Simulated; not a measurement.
# Counting the atoms in a cell of EuCoGe₃

EuCoGe₃ (space group I4mm, No. 107), with a = 4.261 Å and c = 9.795 Å. The picture shows the structure after relaxing cell and atoms with PBE with D3(BJ) dispersion.

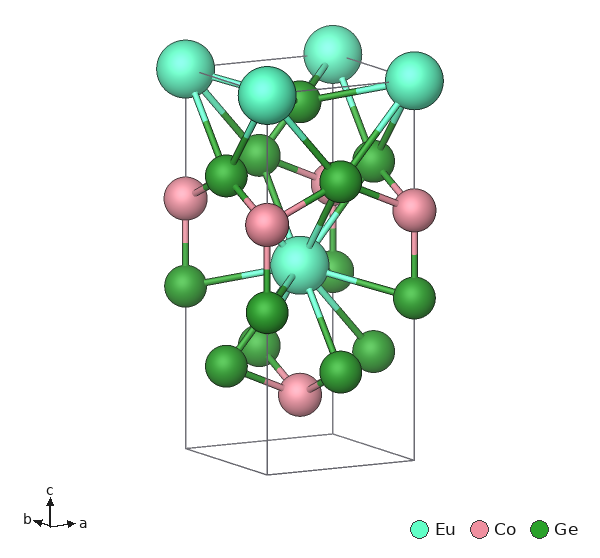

The picture shows more atoms than one cell owns: a corner is shared by eight cells, an edge by four and a face by two. That gives:

| element | place | drawn | share of each | atoms |
| --- | --- | --- | --- | --- |
| Eu | on an edge | 4 | 1/4 | 1 |
| Eu | inside | 1 | 1 | 1 |
| Co | on an edge | 4 | 1/4 | 1 |
| Co | inside | 1 | 1 | 1 |
| Ge | on an edge | 4 | 1/4 | 1 |
| Ge | on a face | 8 | 1/2 | 4 |
| Ge | inside | 1 | 1 | 1 |

So the cell holds 2 Eu, 2 Co and 6 Ge, which is two formula units of EuCoGe₃.

Its volume is 177.87 Å³ and the atoms in it weigh 857.57 u, so the density is 857.57 × 1.6605 / 177.87 = 8.01 g/cm³.

Cost of the run (cell relaxation, PBE+D3(BJ), spin-polarised, EuCoGe3, 5 atoms, k-mesh 8×8×8, cutoff 420 eV): 77 s of wall time on 8 threads of Arm Neoverse V1, shared host.
